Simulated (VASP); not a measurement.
# Co: electron bands by spin

Cobalt (Co) in the hexagonal space group P6₃/mmc, with a = 2.469 Å and c = 3.984 Å. A PBE calculation by VASP (10 × 10 × 6 k-points). The cell of 2 atoms carries a moment of 3.28 μB. Zero is the Fermi level, the same for both spins.

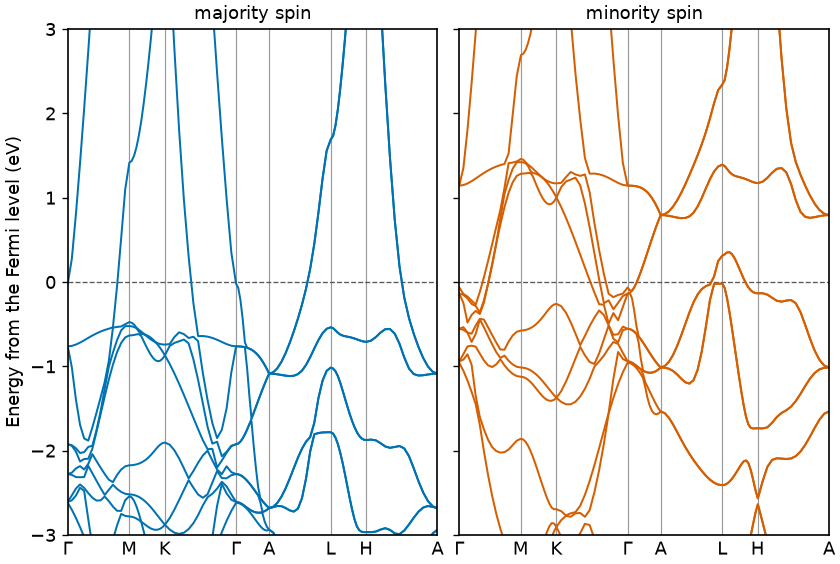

Two majority bands cross the Fermi level. Four minority bands cross the Fermi level. The bands are those of this one magnetic state; whether another order of the moments lies lower isn't tested here.

The run (VASP, SCF and bands, PBE+D3(BJ), spin-polarised, Co, 2 atoms, k-mesh 10×10×6, cutoff 400 eV) took 22 s on 4 MPI ranks of AMD EPYC 7R43 (Zen 3), shared host.
